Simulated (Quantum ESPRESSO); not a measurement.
**S K-edge XANES of Cu3AsS4 (P-43m)**

What does one-electron theory with a core hole give for the S K edge of Cu3AsS4 (P-43m)?

Method: X-ray absorption near-edge structure, plane-wave PAW PBEsol, one-electron final states by a Lanczos continued fraction, in Quantum ESPRESSO 7.5.

### Step 1. Starting point

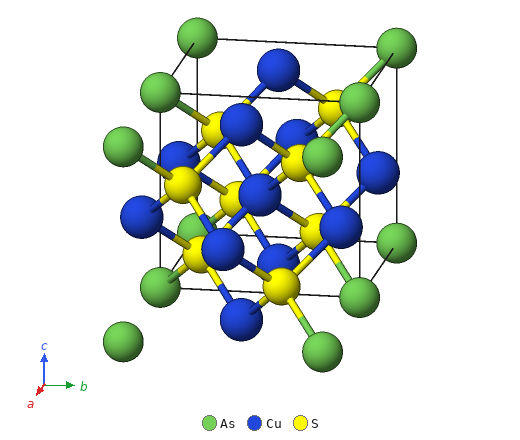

The cell as given, slightly off an axis (arsenic green, copper blue, sulfur yellow). 2×1×1 cells are drawn. Bonds to atoms that aren't drawn are left out. Some periodic images of atoms are drawn too.

Structure file:

```cif
data_structure
_symmetry_space_group_name_H-M 'P-43m'
_symmetry_Int_Tables_number 215
_cell_length_a 5.2592
_cell_length_b 5.2592
_cell_length_c 5.2592
_cell_angle_alpha 90.000
_cell_angle_beta 90.000
_cell_angle_gamma 90.000
_cell_volume 145.47
loop_
_atom_site_label
_atom_site_type_symbol
_atom_site_symmetry_multiplicity
_atom_site_Wyckoff_symbol
_atom_site_fract_x
_atom_site_fract_y
_atom_site_fract_z
_atom_site_occupancy
As1 As 1 a 0.00000 0.00000 0.00000 1
Cu1 Cu 3 c 0.50000 0.00000 0.50000 1
S1 S 4 e 0.25268 0.25268 0.25268 1
```

### Step 2. The field without a hole

The ground state comes first: it tells whether the system has a gap, which decides how the excited electron is treated.

Input file scf.in:

```
&control
   calculation='scf', prefix='x', pseudo_dir='../pp', outdir='tmp', tprnfor=.true.
/
&system
   ibrav=0, nat=8, ntyp=4, nbnd=38
   ecutwfc=45, ecutrho=260
   occupations='smearing', smearing='mv', degauss=0.015
/
&electrons
   conv_thr=8.0e-08, electron_maxstep=120
   mixing_beta=0.5
/
ATOMIC_SPECIES
As 1.0 As.pbesol-n-kjpaw.UPF
Cu 1.0 Cu.pbesol-dn-kjpaw.UPF
S3 1.0 S.pbesol-nl-kjpaw.UPF
S 1.0 S.pbesol-nl-kjpaw.UPF
CELL_PARAMETERS angstrom
  5.25920823 0.00000000 0.00000000
  0.00000000 5.25920823 0.00000000
  0.00000000 0.00000000 5.25920823
ATOMIC_POSITIONS crystal
As   0.00000000 0.00000000 0.00000000
Cu   0.50000000 0.00000000 0.50000000
Cu   0.50000000 0.50000000 0.00000000
Cu   0.00000000 0.50000000 0.50000000
S3   0.25267768 0.25267768 0.25267768
S    0.74732232 0.25267768 0.74732232
S    0.74732232 0.74732232 0.25267768
S    0.25267768 0.74732232 0.74732232
K_POINTS automatic
5 5 5 0 0 0
```

Input file As.pbesol-n-kjpaw.ld1.in:

```
&input
   title='As', zed=33., rel=1, iswitch=3, dft='PBESOL',
   config='[Ar] 4s2 4p3 3d10 4d-1'
/
&inputp
   file_pseudopw='As.pbesol-n-kjpaw.UPF', author='',
   lpaw=.true.,
   pseudotype=3,
   lloc=2,
   which_augfun='PSQ',
   rmatch_augfun_nc=.true.,
   nlcc=.true.,
   new_core_ps=.true.,
   rcore=1.5,
   tm=.true.,
   lgipaw_reconstruction=.true., use_paw_as_gipaw=.true.
/
5
4S  1  0  2.00  0.00  1.60  1.80  0.0
4S  1  0  0.00  0.40  1.60  1.80  0.0
4P  2  1  3.00  0.00  1.60  2.00  0.0
4P  2  1  0.00  0.40  1.60  2.00  0.0
4D  3  2 -2.00  0.50  2.00  2.00  0.0
```

Input file Cu.pbesol-dn-kjpaw.ld1.in:

```
&input
   title='Cu', zed=29., rel=1, iswitch=3, dft='PBESOL',
   config='[Ar] 4s1.5 4p0 3d9.5'
/
&inputp
   file_pseudopw='Cu.pbesol-dn-kjpaw.UPF', author='',
   lpaw=.true.,
   pseudotype=3,
   lloc=-1,
   rcloc=1.9,
   which_augfun='PSQ',
   rmatch_augfun_nc=.true.,
   nlcc=.true.,
   new_core_ps=.true.,
   rcore=1.0,
   tm=.true.,
   lgipaw_reconstruction=.true., use_paw_as_gipaw=.true.
/
6
4S  1  0  1.50  0.00  1.30  2.10  0.0
4S  1  0  0.00  6.10  1.30  2.10  0.0
4P  2  1  0.00  0.00  1.30  2.10  0.0
4P  2  1  0.00  6.30  1.30  2.10  0.0
3D  3  2  9.50  0.00  1.30  1.80  0.0
3D  3  2  0.00 -0.20  1.30  1.80  0.0
```

Input file S.pbesol-nl-kjpaw.ld1.in:

```
&input
   title='S', zed=16., rel=1, iswitch=3, dft='PBESOL',
   config='[Ne] 3s2 3p4 3d-1'
/
&inputp
   file_pseudopw='S.pbesol-nl-kjpaw.UPF', author='',
   lpaw=.true.,
   pseudotype=3,
   lloc=2,
   which_augfun='PSQ',
   rmatch_augfun_nc=.true.,
   nlcc=.true.,
   new_core_ps=.true.,
   rcore=1.5,
   tm=.true.,
   lgipaw_reconstruction=.true., use_paw_as_gipaw=.true.
/
5
3S  1  0  2.00  0.00  1.50  1.70  0.0
3S  1  0  0.00  6.00  1.50  1.70  0.0
3P  2  1  4.00  0.00  1.50  1.70  0.0
3P  2  1  0.00  3.00  1.50  1.70  0.0
3D  3  2  0.00  1.50  1.60  1.60  0.0
```

Command:

```sh
> OMP_NUM_THREADS=1 mpirun --oversubscribe --bind-to none -np 4 pw.x -nk 4 -in scf.in > scf.out
```

Output:

```text
     [... banner and references ...]
using ibrav=0 with symmetry is DISCOURAGED, use correct ibrav instead

     G-vector sticks info
     --------------------

     Using Slab Decomposition

     bravais-lattice index     =            0
     lattice parameter (alat)  =       9.9385  a.u.
     unit-cell volume          =     981.6523 (a.u.)^3
     number of atoms/cell      =            8
     number of atomic types    =            4
     number of electrons       =        62.00
     number of Kohn-Sham states=           38
     kinetic-energy cutoff     =      45.0000  Ry
     charge density cutoff     =     260.0000  Ry
     scf convergence threshold =      8.0E-08
     mixing beta               =       0.5000
     number of iterations used =            8  plain     mixing
     Exchange-correlation= SLA  PW   PSX  PSC
                           (   1   4  10   8   0   0   0)

     celldm(1)=   9.938463  celldm(2)=   0.000000  celldm(3)=   0.000000
     celldm(4)=   0.000000  celldm(5)=   0.000000  celldm(6)=   0.000000

     crystal axes: (cart. coord. in units of alat)
               a(1) = (   1.000000   0.000000   0.000000 )
               a(2) = (   0.000000   1.000000   0.000000 )
               a(3) = (   0.000000   0.000000   1.000000 )

     reciprocal axes: (cart. coord. in units 2 pi/alat)
               b(1) = (  1.000000  0.000000  0.000000 )
               b(2) = (  0.000000  1.000000  0.000000 )
               b(3) = (  0.000000  0.000000  1.000000 )

     PseudoPot. #1 for As:     Pseudo is Projector augmented-wave + core cor, Zval =  5.0

     PseudoPot. #2 for Cu:     Pseudo is Projector augmented-wave + core cor, Zval = 11.0

     ../pp/S.pbesol-nl-kjpaw.UPF
     Pseudo is Projector augmented-wave + core cor, Zval =  6.0
     Shape of augmentation charge: PSQ
     Using radial grid of 1151 points,  4 beta functions with:
                l(1) =   0
                l(2) =   0
                l(3) =   1
                l(4) =   1
     Q(r) pseudized with 0 coefficients

     ../pp/S.pbesol-nl-kjpaw.UPF
     Pseudo is Projector augmented-wave + core cor, Zval =  6.0
     Shape of augmentation charge: PSQ
     Using radial grid of 1151 points,  4 beta functions with:
                l(1) =   0
                l(2) =   0
                l(3) =   1
                l(4) =   1
     Q(r) pseudized with 0 coefficients

     atomic species   valence    mass     pseudopotential
     As                5.00     1.00000     As( 1.00)
     Cu               11.00     1.00000     Cu( 1.00)
     S3                6.00     1.00000     S ( 1.00)
     S                 6.00     1.00000     S ( 1.00)

      6 Sym. Ops. (no inversion) found

   Cartesian axes

     site n.     atom                  positions (alat units)
         1        As     tau(   1) = (   0.0000000   0.0000000   0.0000000  )
         2        Cu     tau(   2) = (   0.5000000   0.0000000   0.5000000  )
         3        Cu     tau(   3) = (   0.5000000   0.5000000   0.0000000  )
         4        Cu     tau(   4) = (   0.0000000   0.5000000   0.5000000  )
         5        S3     tau(   5) = (   0.2526777   0.2526777   0.2526777  )
         6        S      tau(   6) = (   0.7473223   0.2526777   0.7473223  )
         7        S      tau(   7) = (   0.7473223   0.7473223   0.2526777  )
         8        S      tau(   8) = (   0.2526777   0.7473223   0.7473223  )

     number of k points=    19  Marzari-Vanderbilt smearing, width (Ry)=  0.0150
                       cart. coord. in units 2pi/alat
        k(    1) = (   0.0000000   0.0000000   0.0000000), wk =   0.0160000
        k(    2) = (   0.0000000   0.0000000   0.2000000), wk =   0.0960000
        k(    3) = (   0.0000000   0.0000000   0.4000000), wk =   0.0960000
        k(    4) = (   0.0000000   0.2000000   0.2000000), wk =   0.0960000
        k(    5) = (   0.0000000   0.2000000   0.4000000), wk =   0.1920000
[...]
Checking if some PAW data can be deallocated...

     per-process dynamical memory:    77.4 Mb

     Self-consistent Calculation

     iteration #  1     ecut=    45.00 Ry     beta= 0.50
     Davidson diagonalization with overlap
     ethr =  1.00E-02,  avg # of iterations =  4.4

     Threshold (ethr) on eigenvalues was too large:
     Diagonalizing with lowered threshold

     Davidson diagonalization with overlap
     ethr =  3.83E-04,  avg # of iterations =  3.8

     total energy              =   -1064.05300231 Ry
     estimated scf accuracy    <       0.23998599 Ry

     iteration #  2     ecut=    45.00 Ry     beta= 0.50
     Davidson diagonalization with overlap
     ethr =  3.87E-04,  avg # of iterations =  4.2

     total energy              =   -1064.10432973 Ry
     estimated scf accuracy    <       0.07190755 Ry

     iteration #  3     ecut=    45.00 Ry     beta= 0.50
     Davidson diagonalization with overlap
     ethr =  1.16E-04,  avg # of iterations =  3.6

     total energy              =   -1064.11603639 Ry
     estimated scf accuracy    <       0.01005305 Ry

     iteration #  4     ecut=    45.00 Ry     beta= 0.50
     Davidson diagonalization with overlap
     ethr =  1.62E-05,  avg # of iterations =  6.7

     total energy              =   -1064.11593429 Ry
     estimated scf accuracy    <       0.01823941 Ry

     iteration #  5     ecut=    45.00 Ry     beta= 0.50
[...]
total energy              =   -1064.11859553 Ry
     estimated scf accuracy    <       0.00035010 Ry

     iteration #  6     ecut=    45.00 Ry     beta= 0.50
[...]
total energy              =   -1064.11863903 Ry
     estimated scf accuracy    <       0.00002888 Ry

     iteration #  7     ecut=    45.00 Ry     beta= 0.50
[...]
total energy              =   -1064.11864898 Ry
     estimated scf accuracy    <       0.00000123 Ry

     iteration #  8     ecut=    45.00 Ry     beta= 0.50
     Davidson diagonalization with overlap
     ethr =  1.98E-09,  avg # of iterations =  5.1

     total energy              =   -1064.11864986 Ry
     estimated scf accuracy    <       0.00000202 Ry

     iteration #  9     ecut=    45.00 Ry     beta= 0.50
     Davidson diagonalization with overlap
     ethr =  1.98E-09,  avg # of iterations =  2.0

     total energy              =   -1064.11864992 Ry
     estimated scf accuracy    <       0.00000021 Ry

     iteration # 10     ecut=    45.00 Ry     beta= 0.50
     Davidson diagonalization with overlap
     ethr =  3.42E-10,  avg # of iterations =  2.1

     End of self-consistent calculation

          k = 0.0000 0.0000 0.0000 (  4945 PWs)   bands (ev):

    -8.3387  -5.9714  -5.9714  -5.9713  -3.5627   1.3486   1.3486   1.9391
     1.9391   1.9391   3.1310   3.1310   3.1310   3.3786   3.3786   3.3786
     3.7625   4.8663   4.8663   5.0353   5.0353   5.0353   5.1403   5.1403
     5.1490   5.6329   5.6330   5.6330   7.1148   7.4844   7.4844   7.4844
     8.7503   8.7503   8.7503  10.2345  11.1457  11.1457

     [... bands of 18 further k-points ...]

     the Fermi energy is     7.3298 ev

!    total energy              =   -1064.11864996 Ry
     total all-electron energy =    -17629.337644 Ry
     estimated scf accuracy    <       0.00000001 Ry
     smearing contrib. (-TS)   =       0.00207731 Ry
     internal energy E=F+TS    =   -1064.12072727 Ry

     The total energy is F=E-TS. E is the sum of the following terms:
     one-electron contribution =    -179.26463320 Ry
     hartree contribution      =     149.65997357 Ry
     xc contribution           =    -164.03254389 Ry
     ewald contribution        =    -275.32834151 Ry
     one-center paw contrib.   =    -595.15518223 Ry

     convergence has been achieved in  10 iterations

     Forces acting on atoms (cartesian axes, Ry/au):

     atom    1 type  1   force =     0.00000104    0.00000104    0.00000104
     atom    2 type  2   force =    -0.00001083    0.00001416   -0.00001083
     atom    3 type  2   force =    -0.00001083   -0.00001083    0.00001416
     atom    4 type  2   force =     0.00001416   -0.00001083   -0.00001083
     atom    5 type  3   force =     0.00625380    0.00625380    0.00625380
     atom    6 type  4   force =    -0.00625080    0.00625425   -0.00625080
     atom    7 type  4   force =    -0.00625080   -0.00625080    0.00625425
     atom    8 type  4   force =     0.00625425   -0.00625080   -0.00625080

     Total force =     0.021659     Total SCF correction =     0.000119

     XML data file, charge density, pseudopotentials, collected wavefunctions

=------------------------------------------------------------------------------=
   JOB DONE.
=------------------------------------------------------------------------------=
```

It took 17 s on 4 MPI ranks of Intel Xeon 6975P-C (Granite Rapids), shared host; peak memory 0.18 GiB; 68 s of CPU time.

Absorbing atoms carry a label of their own (element plus a letter or digit), as the spectrum program needs them as separate species.

The mesh shows no gap, so the system is treated as a metal and the core electron is put at the Fermi level (neutral cell).

### Step 3. Spectrum without a core hole, S atom 5

This cheap baseline ignores the attraction of the hole: it shows the absorber's empty states as they are in the ground state.

The absorber has 3 Cu at 2.27 Å and 1 As at 2.30 Å (tetrahedral, site symmetry 3m).

Input file xspectra.in:

```
&input_xspectra
   calculation='xanes_dipole', edge='K'
   prefix='x', outdir='tmp', xiabs=3, xe0=7.3298
   xonly_plot=.false., x_save_file='xanes.sav'
   xniter=3000, xcheck_conv=20, xerror=0.005
   xcoordcrys=.false., xepsilon(1)=1, xepsilon(2)=0, xepsilon(3)=0
/
&plot
   xnepoint=413, xemin=-10, xemax=45, terminator=.true., cut_occ_states=.true.
   xgamma=0.4
/
&pseudos
   filecore='../S.wfc'
/
&cut_occ
   cut_desmooth=0.1, cut_stepl=0.05, cut_stepu=0.05, cut_ierror=1e-5
/
6 6 6 0 0 0
```

Command:

```sh
> OMP_NUM_THREADS=1 mpirun --oversubscribe --bind-to none -np 4 xspectra.x -nk 4 -in xspectra.in > xspectra.out
```

Output:

```text
     [... banner and references ...]
Reading input_file

     calculation: xanes_dipole

     xepsilon  [cartesian coordinates]:   1.000000   0.000000   0.000000

     xonly_plot: FALSE
        => complete calculation: Lanczos + spectrum plot

     filecore (core-wavefunction file): ../S.wfc

     main plot parameters:
        cut_occ_states: TRUE
        gamma_mode:  constant
        -> using xgamma [eV]:  0.40
        xemin [eV]: -10.00
        xemax [eV]:  45.00
        xnepoint:  413
        xe0 [eV]:   7.329800 (energy zero read in input file)

[...]
Results of STEP 1 successfully written in x_save_file
     x_save_file name:
     ->  xanes.sav
     x_save_file version:  2

     ... End STEP 1 ...

     ... Begin STEP 2 ...

     The spectrum is calculated using the following parameters:
        xe0 [eV]:    7.3298
        the occupied states are elimintate from the spectrum
        xemin [eV]: -10.00
        xemax [eV]:  45.00
        xnepoint:  413
        constant broadening parameter [eV]:    0.400
        Core level energy [eV]:  -2472.
         (from electron binding energy of neutral atoms in X-ray data booklet)

     Cross-section successfully written in xanes.dat

     ... End STEP 2 ...

                                END JOB XSpectra
```

The job ended after 57 s (4 MPI ranks; peak memory 0.13 GiB; 3.8 min of CPU time).

The S K spectrum, S atom 5, no core hole (energy from the energy zero of the input (xe0, at the border of filled and empty states); intensity scaled to a mean of 1 over the first 20 eV; the points at xe0, where the cut of filled states can leave a spike, are interpolated):

| E (eV) | intensity |
| --- | --- |
| -2.0 | 0.06 |
| -0.5 | 0.23 |
| 1.0 | 0.76 |
| 2.5 | 1.33 |
| 4.0 | 0.58 |
| 5.5 | 1.18 |
| 7.0 | 1.29 |
| 8.5 | 1.41 |
| 10.0 | 1.01 |
| 11.5 | 0.85 |
| 13.0 | 0.73 |
| 14.5 | 0.95 |
| 16.0 | 0.96 |
| 17.5 | 1.09 |
| 19.0 | 1.06 |
| 20.5 | 0.83 |
| 22.0 | 0.74 |
| 23.5 | 0.66 |
| 25.0 | 0.76 |
| 26.5 | 0.68 |
| 28.0 | 0.68 |
| 29.5 | 0.86 |
| 31.0 | 1.06 |

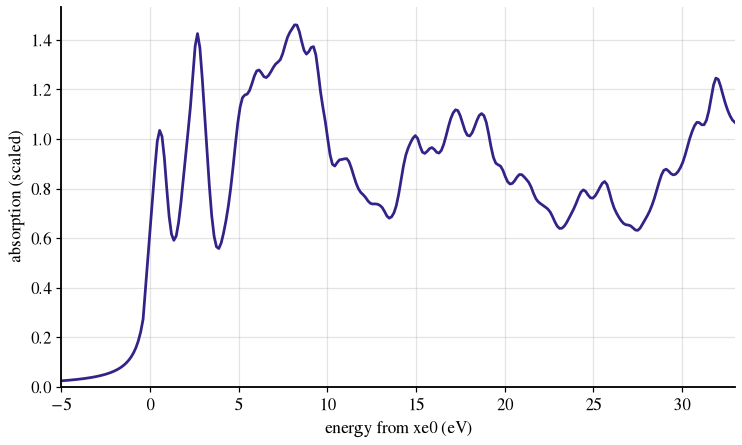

The S K edge, S atom 5, no core hole: main maxima at 2.7, 8.2 and 9.2 eV.

Main maxima below 24 eV (height): 0.5 eV (1.03), 2.7 eV (1.43), 6.2 eV (1.28), 8.2 eV (1.46), 9.2 eV (1.37), 17.2 eV (1.12) and 18.7 eV (1.10). A K edge sees empty p states on the absorber.

### Step 4. Another broadening

The final state's lifetime shortens with energy, so measured features broaden above the edge; the saved Lanczos coefficients are redrawn with a width that grows.

Input file xspectra_plot.in:

```
&input_xspectra
   calculation='xanes_dipole', edge='K'
   prefix='x', outdir='tmp', xiabs=3, xe0=7.3298
   xonly_plot=.true., x_save_file='xanes.sav'
   xniter=3000, xcheck_conv=20, xerror=0.005
   xcoordcrys=.false., xepsilon(1)=1, xepsilon(2)=0, xepsilon(3)=0
/
&plot
   xnepoint=413, xemin=-10, xemax=45, terminator=.true., cut_occ_states=.true.
   gamma_mode='variable', gamma_energy(1)=4, gamma_energy(2)=25, gamma_value(1)=0.3, gamma_value(2)=2.5
/
&pseudos
   filecore='../S.wfc'
/
&cut_occ
   cut_desmooth=0.1, cut_stepl=0.05, cut_stepu=0.05, cut_ierror=1e-5
/
6 6 6 0 0 0
```

Command:

```sh
> OMP_NUM_THREADS=1 xspectra.x -in xspectra_plot.in > xspectra_plot.out
```

Output:

```text
     [... banner and references ...]
Reading input_file
     -------------------------------------------------------------------------

     calculation: xanes_dipole

     xonly_plot: TRUE
        => only the spectrum plot

     main plot parameters:
        cut_occ_states: TRUE
        gamma_mode:  variable
        -> first, constant up to point ( 4.00, 0.30) [eV]
        -> then, linear up to point (25.00, 2.50) [eV]
        -> finally, constant up to xemax
        xemin [eV]: -10.00
        xemax [eV]:  45.00
        xnepoint:  413
[...]
xemin [eV]: -10.00
        xemax [eV]:  45.00
        xnepoint:  413
        energy-dependent broadening parameter:
         -> first, constant up to point ( 4.00, 0.30) [eV]
         -> then, linear up to point (25.00, 2.50) [eV]
         -> finally, constant up to xemax
        Core level energy [eV]:  -2472.
         (from electron binding energy of neutral atoms in X-ray data booklet)

     Cross-section successfully written in xanes.dat

     -------------------------------------------------------------------------
                                END JOB XSpectra
     -------------------------------------------------------------------------
[key lines of the parts left out:]
Fermi level [eV]:   7.5111
```

Wall time 2.6 s (1 MPI rank); peak memory 0.05 GiB.

With a Lorentzian half width 0.3 eV up to 4 eV, rising linearly to 2.5 eV at 25 eV, the maxima are 0.5 eV (1.20), 2.7 eV (1.67), 8.0 eV (1.37) and 17.4 eV (0.97).

### Step 5. Supercell without a hole, the energy reference

The photon energy needs a difference of total energies, so the cell and mesh of the coming hole run are first run without a hole.

Input file scf.in:

```
&control
   calculation='scf', prefix='x', pseudo_dir='../pp', outdir='tmp', tprnfor=.true.
/
&system
   ibrav=0, nat=16, ntyp=3, nbnd=76
   ecutwfc=45, ecutrho=260
   occupations='smearing', smearing='mv', degauss=0.015
/
&electrons
   conv_thr=1.6e-07, electron_maxstep=120
   mixing_beta=0.5
/
ATOMIC_SPECIES
As 1.0 As.pbesol-n-kjpaw.UPF
Cu 1.0 Cu.pbesol-dn-kjpaw.UPF
S 1.0 S.pbesol-nl-kjpaw.UPF
CELL_PARAMETERS angstrom
  5.25920823 0.00000000 5.25920823
  0.00000000 5.25920823 5.25920823
  -5.25920823 0.00000000 5.25920823
ATOMIC_POSITIONS crystal
As   0.00000000 0.00000000 0.00000000
As   0.50000000 0.00000000 0.50000000
Cu   0.50000000 0.00000000 0.00000000
Cu   0.00000000 0.00000000 0.50000000
Cu   0.00000000 0.50000000 0.50000000
Cu   0.50000000 0.50000000 0.00000000
Cu   0.00000000 0.50000000 0.00000000
Cu   0.50000000 0.50000000 0.50000000
S    0.12633884 0.25267768 0.87366116
S    0.62633884 0.25267768 0.37366116
S    0.62098348 0.25267768 0.87366116
S    0.12098348 0.25267768 0.37366116
S    0.12633884 0.74732232 0.37901652
S    0.62633884 0.74732232 0.87901652
S    0.12633884 0.74732232 0.87366116
S    0.62633884 0.74732232 0.37366116
K_POINTS automatic
5 5 5 0 0 0
```

Command:

```sh
> OMP_NUM_THREADS=1 mpirun --oversubscribe --bind-to none -np 4 pw.x -nk 4 -in scf.in > scf.out
```

Output:

```text
     [... banner and references ...]
[banner, memory and clock lines left out]
Found identity + ( -0.5000  0.0000 -0.5000) symmetry
     This is a supercell, fractional translations are disabled
     using ibrav=0 with symmetry is DISCOURAGED, use correct ibrav instead

     G-vector sticks info

     bravais-lattice index     =            0
     lattice parameter (alat)  =      14.0551  a.u.
     unit-cell volume          =    1963.3047 (a.u.)^3
[...]
atom    1 type  1   force =     0.00000000    0.00000000   -0.00000000
     atom    2 type  1   force =    -0.00000000    0.00000000    0.00000000
     atom    3 type  2   force =     0.00000000   -0.00000157    0.00000000
[...]
atom   15 type  3   force =     0.00702679   -0.00702679   -0.00702679
     atom   16 type  3   force =     0.00704058   -0.00704058   -0.00704058

     Total force =     0.034458     Total SCF correction =     0.000249

     XML data file, charge density, pseudopotentials, collected wavefunctions
[key lines of the parts left out:]
!    total energy              =   -2128.23713217 Ry
the Fermi energy is     7.3225 ev
convergence has been achieved in  10 iterations
```

It took 57 s on 4 MPI ranks; peak memory 0.33 GiB; 3.8 min of CPU time.

Reference energy: -479718.714 eV with the cores included.

(Part 1 of 3 ends here.)

[Banner, clock and machine lines of the logs are left out without a mark of their own.]

[Logs are printed without paths, hosts, clocks, repeated set-up lines and the standing remarks that a program may print on its own settings, such as how far it seeks lower states.]

[Hosts, paths, dates, database ids (printed as entryN), source tags and the programs' standing remarks are cut or masked in the printed files.]

[Lists of maxima count a maximum above −3 eV only where it reaches 4 % of the highest in the window and stands out from its surroundings by 2 % of it (1.5 % where it reaches 55 %); shoulders and weaker maxima are passed over, and of the rest the first, up to two pre-edge ones and the few strongest are named.]
